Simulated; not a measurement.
Single-point calculation, with input and output: SiO2 (charge +0.25)

The run: single-point calculation of SiO2 (P3₂21, 9 atoms in the cell, total charge +0.25). Method and program: DFT PBE, scalar-relativistic, plane waves, PAW, no spin polarisation.

The structure derives from a Materials Project entry. Figures and captions count atoms from 1; the log counts them from 0 in places.

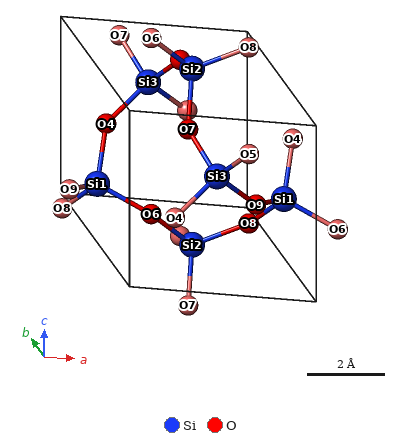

Fig. 1: The structure as given in the input (ball-and-stick view of the cell of the calculation, seen at an oblique angle; neighbours outside the cell are drawn fainter; atoms are numbered from 1 in the order of the input). Near neighbours in the crystal (not all of them lie inside the picture): Si has 4 O at 1.61 to 1.62 Å; O has 2 Si at 1.61 to 1.62 Å.

**Input file**
```yaml
crystal:
  lattice:
    - [4.9165578074, 0.0, 0.0]
    - [-2.4582789037, 4.2578639604, 0.0]
    - [0.0, 0.0, 5.4316252501]
  atoms:
    - { symbol: Si, position: [0.0, 0.46879823, 0.33333333] }
    - { symbol: Si, position: [0.53120177, 0.53120177, 0.0] }
    - { symbol: Si, position: [0.46879823, 0.0, 0.66666667] }
    - { symbol: O, position: [0.14453836, 0.73143979, 0.5478196] }
    - { symbol: O, position: [0.58690143, 0.85546164, 0.88115293] }
    - { symbol: O, position: [0.26856021, 0.41309857, 0.21448627] }
    - { symbol: O, position: [0.41309857, 0.26856021, 0.78551373] }
    - { symbol: O, position: [0.85546164, 0.58690143, 0.11884707] }
    - { symbol: O, position: [0.73143979, 0.14453836, 0.4521804] }
total_charge: 0.25
basis:
  ecutwfc: 420
  fft_grid_basis: typed
kpoints:
  mp_grid: { grid: [6, 6, 6] }
hamiltonian:
  xc: pbe
scf:
  occupations: { method: gaussian, width: 0.05 }
output:
  forces: true
  stress: true
  eigenvalues: true
  bader: true
  write_density: true
  volumetric_format: npy
```

Launched with:
```bash
dft run input.yaml --threads 2 --pin off --max-ram 4096MiB --backend cpu --events-out ev --progress --plain --runs-dir out
```

**Output**
```
Engine: dft, aarch64-unknown-linux-gnu
Pseudopotentials: kind: paw
Pseudopotential: Si, paw, valence charge 4, recommended cutoff 420 eV (normal), Si.paw
Pseudopotential: O, paw, valence charge 6, recommended cutoff 420 eV (normal), O.paw
Functional definition: PBE
  parameter kappa = 0.804
  parameter beta = 0.06672455060314922
  exchange = pbe_x(kappa = kappa, mu = beta*pi^2/3)
  correlation = pbe_c(beta = beta)
Crystal: 9 atoms, lattice volume = 113.706 Å³
Basis set: ecut = 420 eV, 2209 PW (Γ), exchange–correlation on 72×72×80 points (8 copies of the dense FFT grid, shifted against one another)
Bands: 33, of which v1, the nominal top of the filled ones, is band 24 counted from 1 (23 counted from 0)
Symmetry: 6 space group operations
Space group: P3221 (ITA 154), of the structure as read, at distance tolerance 4.8e-5 Å
k-points: 34 of 216 (time reversal used)
Non-local potential: Si, projectors of the file, l = 0: 2, l = 1: 2, l = 2: 2
Non-local potential: O, projectors of the file, l = 0: 2, l = 1: 2, l = 2: 1
PAW form: soft (Blöchl's): semilocal exchange-correlation on the pseudo side does not see the compensation charge
PAW one-centre angular grid: Si, 110 points (default); XC on 64 Gauss nodes
PAW one-centre angular grid: O, 110 points (default); XC on 64 Gauss nodes
Initial density: superposition of atomic densities (neutral atoms scaled as one to the charged cell's electrons: chi_scale 0, normalization atom), corrected by the library's trained network
Initial wavefunctions: pseudopotential atomic-orbital guess
Functional: x = pbe(κ = 0.804, μ = 0.2195149727645171), c = pbe(β = 0.06672455060314922)
SCF iter   1: F=—  HF=-5322.773841 eV  |F-HF|=—  |Δ(HF+E_count)|=         —  Δρ=8.22e-3  dr2=5.03e-2  ethr=1.77e-3  ⟨swp⟩=6.9  Hψ=6084  notcnv=0  defer=34
preconditioner: auto → LDOS  [metal: Δε(μ)=0.015 eV  Ē_g=17.019 eV  σ=0.050 eV  W_gap=0.16  n_scr=22 (ndim 8)  ℏωp=24.1 eV  f_vac=0.112  D(μ)=7.23/eV (n_scr^D=70)  β→1.0]
SCF iter   2: F=—  HF=-5322.760175 eV  |F-HF|=—  |Δ(HF+E_count)|=   1.37e-2  Δρ=3.14e-3  dr2=3.87e-3  ethr=1.05e-4  ⟨swp⟩=2.2  Hψ=2354  notcnv=0  defer=90
SCF iter   3: F=—  HF=-5322.761074 eV  |F-HF|=—  |Δ(HF+E_count)|=   8.99e-4  Δρ=5.94e-4  dr2=2.94e-4  ethr=8.11e-6  ⟨swp⟩=2.0  Hψ=1991  notcnv=0  defer=90
SCF iter   4: F=—  HF=-5322.761098 eV  |F-HF|=—  |Δ(HF+E_count)|=   2.36e-5  Δρ=1.25e-4  dr2=1.09e-5  ethr=6.15e-7  ⟨swp⟩=2.0  Hψ=1600  notcnv=0  defer=90
SCF iter   5: F=—  HF=-5322.761079 eV  |F-HF|=—  |Δ(HF+E_count)|=   1.89e-5  Δρ=2.01e-5  dr2=1.59e-7  ethr=2.28e-8  ⟨swp⟩=2.1  Hψ=1702  notcnv=0  defer=90
SCF iter   6: F=-5322.761079 eV  HF=-5322.761079 eV  |F-HF|=2.89e-9  |Δ(HF+E_count)|=   6.21e-8  Δρ=2.43e-6  dr2=2.94e-9  ethr=2.09e-10  ⟨swp⟩=11.2  Hψ=5354  notcnv=0
SCF 1 converged in 6 iterations: F = -5322.761079 eV  dr2 = 2.94e-9
  greatest PAW one-centre occupation: 0.863 electrons in one spin orbital (limit 2), on the O atom at site 5 (counted from 0), in its partial waves of l = 0
SCF converged after 6 iterations
Free energy (F): -5322.761079 eV
Harris-Foulkes:  -5322.761079 eV  (|F-HF|=2.89e-9)
Internal energy: -5322.752102 eV  (E = F + TS)
E sigma→0 (E₀):  -5322.756590 eV
Entropy (-TS):   -0.008977 eV (-0.997 meV/atom)
Fermi energy:    2.360959 eV
--- Per-component energies (eV) ---
  E_band       = -210.853939
  E_kinetic    = 1205.105948
  E_local      = -2949.860816  (includes V_loc(G=0)·N_el)
  E_nonlocal   = 360.633873
  E_hartree    = 1055.620151
  E_xc         = -610.634889
  E_vxc        = -708.456124  (∫ρ·V_xc dr)
  E_paw        = -2493.534812  (= ΣΔE_a)
  E_vpaw       = -229.534267  (= ΣTr[D̂ρ^β])
  E_aug_tail   = 0.015597  (compensation charges beyond the density's cutoff)
  E_ewald      = -1890.097155
  E_smearing   = -0.008977  (= −TS)
  E_closure    = 0.000000  (closes the sum)
  E_deformation_potential = 2.966489  (in the stress; not in F)
  Σ components = -5322.761079   (vs F -5322.761079, Δ=0.00e0)
--- Forces (eV/Å), atoms counted from 1 ---
  atom   1  Si    -0.03033736     0.05254585     0.00000000
  atom   2  Si    -0.03033736    -0.05254585    -0.00000000
  atom   3  Si     0.06067472    -0.00000000     0.00000000
  atom   4  O     -0.25234973    -0.00690405     0.13136166
  atom   5  O      0.12019578     0.22199330     0.13136166
  atom   6  O      0.13215395    -0.21508925     0.13136166
  atom   7  O     -0.25234973     0.00690405    -0.13136166
  atom   8  O      0.13215395     0.21508925    -0.13136166
  atom   9  O      0.12019578    -0.22199330    -0.13136166
  max |Σ_I F_I| component: 1.39e-16 eV/Å
--- Stress (GPa, compression-positive) ---
        6.733303      -0.000000       0.000000
        0.000000       6.733303       0.000000
        0.000000       0.000000       6.306888
  P = ⅓ Tr σ = 6.5912 GPa (65.912 kbar)
--- Band table (eV; the first three rows and the last of 34) ---
  k-point 0: bands = ["-16.9678", "-15.4653", "-15.4653", "-14.8167", "-14.7928", "-14.7928", "-5.7702", "-5.7702", "-2.9626", "-2.9375", "-2.7547", "-2.7547", "-0.4786", "-0.4786", "-0.2442", "-0.0131", "0.9449", "0.9449", "0.9708", "1.4138", "1.4138", "1.7309", "2.1003", "2.1003", "8.4575", "11.8028", "11.8028", "12.2327", "12.2327", "13.4560", "14.0995", "14.7068", "15.0985"]
  k-point 1: bands = ["-16.9141", "-15.8291", "-15.1460", "-14.8163", "-14.8019", "-14.7829", "-6.3370", "-5.0954", "-3.0783", "-2.9623", "-2.9569", "-2.5041", "-0.5621", "-0.3248", "-0.2090", "0.0809", "0.8219", "0.8883", "0.9430", "1.1205", "1.4287", "1.7994", "2.1068", "2.2601", "8.7316", "11.6309", "11.8762", "11.9486", "12.4804", "13.4823", "13.7211", "14.8393", "14.8408"]
  k-point 2: bands = ["-16.7572", "-16.1899", "-14.9238", "-14.8151", "-14.8086", "-14.7750", "-6.7163", "-4.4045", "-3.3444", "-3.0906", "-3.0568", "-2.2783", "-0.4895", "-0.2184", "-0.1392", "0.2757", "0.5486", "0.7218", "0.8046", "0.9156", "1.2893", "1.9783", "2.2458", "2.3117", "9.4506", "11.2910", "11.6926", "11.7574", "12.8873", "12.9059", "13.7940", "14.4133", "14.4313"]
  k-point 33: bands = ["-16.3900", "-15.7627", "-15.7627", "-14.9070", "-14.8518", "-14.8518", "-5.2247", "-5.2247", "-4.0826", "-2.6600", "-2.6600", "-2.5177", "-0.8180", "-0.3585", "-0.3585", "0.4847", "0.4847", "0.5063", "1.4483", "1.4829", "1.4829", "1.6495", "1.8356", "1.8356", "11.3653", "12.2564", "12.2564", "12.5665", "12.5665", "12.7235", "13.4514", "13.4514", "14.1975"]
--- Bader charges: 9 sites ---
  site symbol  charge [e]  shift [e]
     0     Si      3.3089     0.0094
     1     Si      3.3089     0.0094
     2     Si      3.3089     0.0094
     3      O     -1.6128     0.0047
     4      O     -1.6128     0.0047
     5      O     -1.6128     0.0047
     6      O     -1.6128     0.0047
     7      O     -1.6128     0.0047
     8      O     -1.6128     0.0047
  estimated error of the sums over rays = 4.8e-4 e
```

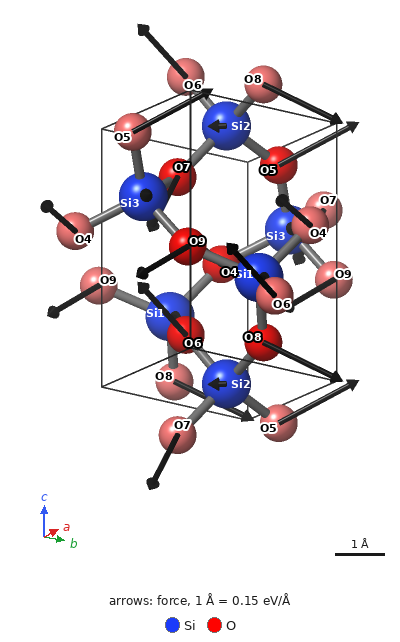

Fig. 2: Forces on the atoms as black arrows (ball-and-stick view of the cell of the calculation, seen at an oblique angle; neighbours outside the cell are drawn fainter; atoms are numbered from 1 in the order of the input). The largest act on all 6 O atoms (0.28 eV/Å). The geometry is not a stationary point of this energy.

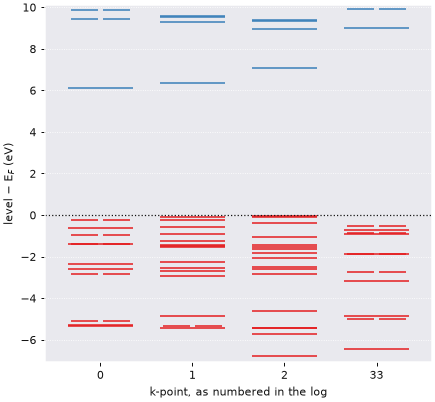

Fig. 3: Kohn–Sham levels near the Fermi level (dotted) at the few k-points that the log prints; levels within 0.02 eV of each other stand side by side. The system is metallic on the full mesh.

**Results in brief**

| quantity | value |
| --- | --- |
| outcome | converged |
| space group (tolerance 0.01 Å) | P3₂21 (154) |
| electrons treated | 47.750 |
| free energy | −5322.7611 eV |
| Fermi energy | 2.361 eV |
| gap on the k-point mesh | none (metallic) |
| pressure | 6.59 GPa |
| largest force (length of the vector) | 0.285 eV/Å |
| hardware | 2 threads of Arm Neoverse N1, 54 GiB of memory available, shared host |
| wall time | 84 s (CPU time 2.8 min) |
| peak memory | 0.37 GiB |
